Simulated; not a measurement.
**GaAs− (quartet): geometry optimisation**

Where does this start of GaAs− (quartet) end when it is relaxed?

Program: an electronic-structure code, Gaussian basis. Level of theory: UKS PBE0/def2-TZVPD. These are calculated values, not measurements.

**1. Starting geometry**

2 atoms, charge -1, spin multiplicity 4.

Atoms are counted from 1 here; the program's logs count them from 0.

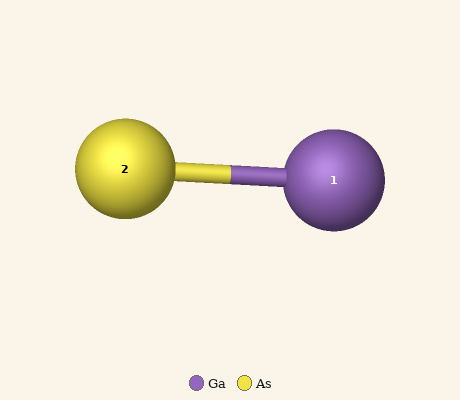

Start geometry, drawn with gallium purple, arsenic yellow; atoms are numbered from 1 in the order of the file.

Geometry (Å):

```
Ga    0.0000    0.0000    0.0000
As    0.0000    0.0000    2.2413
```

The start is set by covalent radii. Sticks and bond lists go by distance. No spin-orbit coupling is included. 

**2. Relaxation**

Input file in.yaml:

```yaml
crystal:
  periodic: [false, false, false]
  atoms:
    - {symbol: Ga, position_ang: [0.000000, 0.000000, 0.000000]}
    - {symbol: As, position_ang: [0.000000, 0.000000, 2.241300]}
basis:
  gaussian: {orbitals: def2-TZVPD}
total_charge: -1
magnetization: {spin_polarized: true, initial_magnetization: 3}
hamiltonian: {xc: pbe0}
relax: {f_tol: 0.004, max_steps: 80}
```

Started as:

```console
$ dft run in.yaml --threads 1 --pin off --events-out ev --progress --plain --max-ram 2176MiB
```

What it wrote:

```text
Functional definition: PBE0
  name "PBE0"
  cite "Adamo & Barone, J. Chem. Phys. 110, 6158 (1999) doi:10.1063/1.478522"
  cite "Perdew, Burke & Ernzerhof, Phys. Rev. Lett. 77, 3865 (1996) doi:10.1103/PhysRevLett.77.3865"
  parent pbe
  parameter a = 0.25
  parameter kappa = 0.804
  parameter beta = 0.06672455060314922
  exchange = (1 - a)*pbe_x(kappa = kappa, mu = beta*pi^2/3) + a*exact_x
  correlation = pbe_c(beta = beta)
757 factors; integrals over basis functions are off by at most 3.2e-4 eV
mean field evaluation 1: about -113202.0694 eV, gradient 2.2e1 eV
mean field evaluation 2: about -113201.2768 eV, gradient 2.9e1 eV
mean field evaluation 4: about -113203.4996 eV, gradient 1.8e0 eV
mean field evaluation 8: about -113203.5354 eV, gradient 1.6e-1 eV
mean field evaluation 16: about -113203.5357 eV, gradient 7.9e-4 eV
mean field evaluation 32: about -113203.5139 eV, gradient 1.1e-1 eV
mean field evaluation 64: about -113203.5837 eV, gradient 4.5e-1 eV
mean field -113203.82876822 eV, -4160.1639749209 hartree, gradient 3.6e-6 eV, S^2 3.757965; 8 other end points of the search recorded, 0 dependent functions left out
the calculation of the forces begins
reference -113203.82879257 eV, -4160.1639758160 hartree; 34, 31 occupied and 74, 77 virtual orbitals, 757 factors
relax step   1: F+E_penalty+E_count = -113203.82876822 eV  Δ(F+E_penalty+E_count) = +0.000e0 eV  max|allowed force component| = 2.143e0 eV/Å  Δτ_max = 0.0000 Å  (248 SCF iters, accepted)
these checks for a lower state are left out or cut short: starts, cluster_reference, orbital_swaps, neighbouring_geometries, increment
757 factors; integrals over basis functions are off by at most 4.2e-4 eV
mean field -113204.00404745 eV, -4160.1704163137 hartree, gradient 1.2e-5 eV, S^2 3.759208; 0 other end points of the search recorded, 0 dependent functions left out
the calculation of the forces begins
reference -113204.00407182 eV, -4160.1704172094 hartree; 34, 31 occupied and 74, 77 virtual orbitals, 757 factors
relax step   2: F+E_penalty+E_count = -113204.00404745 eV  Δ(F+E_penalty+E_count) = -1.753e-1 eV  max|allowed force component| = 6.032e-1 eV/Å  Δτ_max = 0.0675 Å  (44 SCF iters, accepted)
these checks for a lower state are left out or cut short: starts, cluster_reference, orbital_swaps, neighbouring_geometries, increment
757 factors; integrals over basis functions are off by at most 4.6e-4 eV
mean field evaluation 96: about -113204.0282 eV, gradient 1.8e-5 eV
mean field -113204.02822335 eV, -4160.1713047619 hartree, gradient 3.0e-6 eV, S^2 3.759968; 0 other end points of the search recorded, 0 dependent functions left out
the calculation of the forces begins
reference -113204.02824774 eV, -4160.1713056583 hartree; 34, 31 occupied and 74, 77 virtual orbitals, 757 factors
relax step   3: F+E_penalty+E_count = -113204.02822335 eV  Δ(F+E_penalty+E_count) = -2.418e-2 eV  max|allowed force component| = 6.458e-2 eV/Å  Δτ_max = 0.0380 Å  (50 SCF iters, accepted)
these checks for a lower state are left out or cut short: starts, cluster_reference, orbital_swaps, neighbouring_geometries, increment
757 factors; integrals over basis functions are off by at most 4.7e-4 eV
mean field -113204.02858309 eV, -4160.1713179820 hartree, gradient 3.3e-6 eV, S^2 3.760085; 0 other end points of the search recorded, 0 dependent functions left out
the calculation of the forces begins
reference -113204.02860748 eV, -4160.1713188785 hartree; 34, 31 occupied and 74, 77 virtual orbitals, 757 factors
relax step   4: F+E_penalty+E_count = -113204.02858309 eV  Δ(F+E_penalty+E_count) = -3.597e-4 eV  max|allowed force component| = 3.763e-3 eV/Å  Δτ_max = 0.0060 Å  (57 SCF iters, accepted)
757 factors; integrals over basis functions are off by at most 4.7e-4 eV
mean field evaluation 128: about -113203.8330 eV, gradient 2.1e-4 eV
mean field evaluation 160: about -113203.8222 eV, gradient 7.4e-2 eV
mean field -113204.02858309 eV, -4160.1713179820 hartree, gradient 3.3e-6 eV, S^2 3.760085; 9 other end points of the search recorded, 0 dependent functions left out
the calculation of the forces begins
reference -113204.02860748 eV, -4160.1713188785 hartree; 34, 31 occupied and 74, 77 virtual orbitals, 757 factors
Total energy: -113204.02860748 eV, -4160.1713188785 hartree
Atom 0 at    -0.000000    -0.000000    -0.111448 Å, force     0.000000     0.000000     0.003763 eV/Å
Atom 1 at     0.000000     0.000000     2.352748 Å, force     0.000000    -0.000000    -0.003763 eV/Å
Dipole moment:     0.000000     0.000000     0.136797 e Å
```

Wall time 52 s (1 thread of Intel Xeon Platinum 8488C, shared host); peak memory 0.33 GiB.

The steps of the relaxation:

```csv
step,energy from step 1 (eV),largest force component (eV/Å)
1,0.0000,2.1429
2,-0.1753,0.6032
3,-0.1995,0.0646
4,-0.1998,0.0038
```

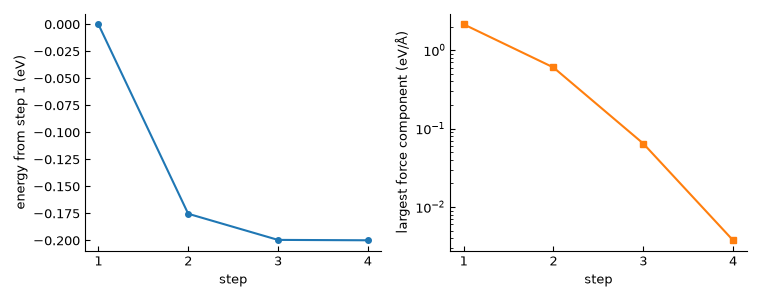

Energy and largest force along the relaxation.

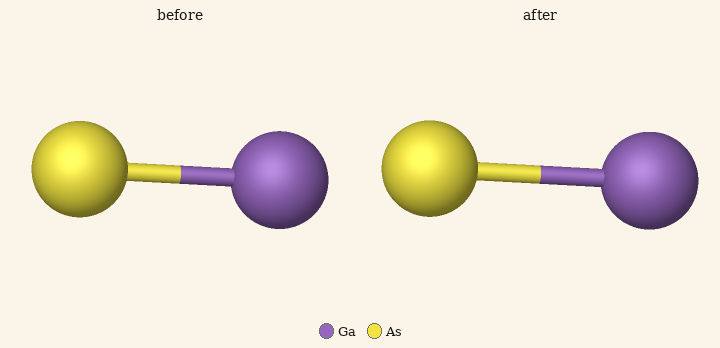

Before and after, at one scale.

The bond:

```csv
bond,before (Å),after (Å),change (Å)
Ga1–As2,2.241,2.464,+0.223
```

Mulliken charges at the end point, from the report:

```csv
atom,value (e)
Ga1,-0.64
As2,-0.36
```

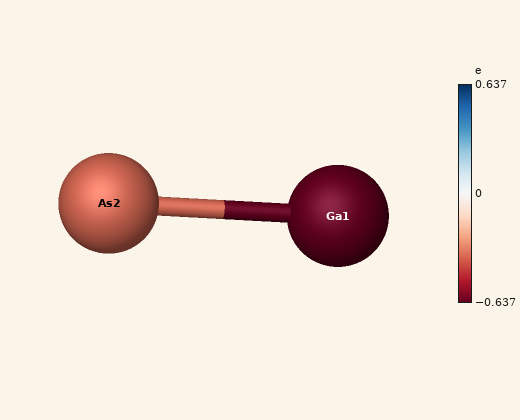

Mulliken charges at the end point, from the report, as colours on the atoms.

At the end: Bond lengths: Ga1–As2 2.464 Å.

**3. Results**

| quantity | value |
| --- | --- |
| steps | 4 |
| energy gained | 0.200 eV |
| shift from the start (rms) | 0.111 Å |
| total energy | -113204.0286 eV |
| ⟨S²⟩ | 3.760 |

The bonds of the start are those of the end. Ga1–As2 went from 2.241 to 2.464 Å. No vibrations were run, so this is a stationary point, not a proven minimum, and this spin need not be the ground state's.
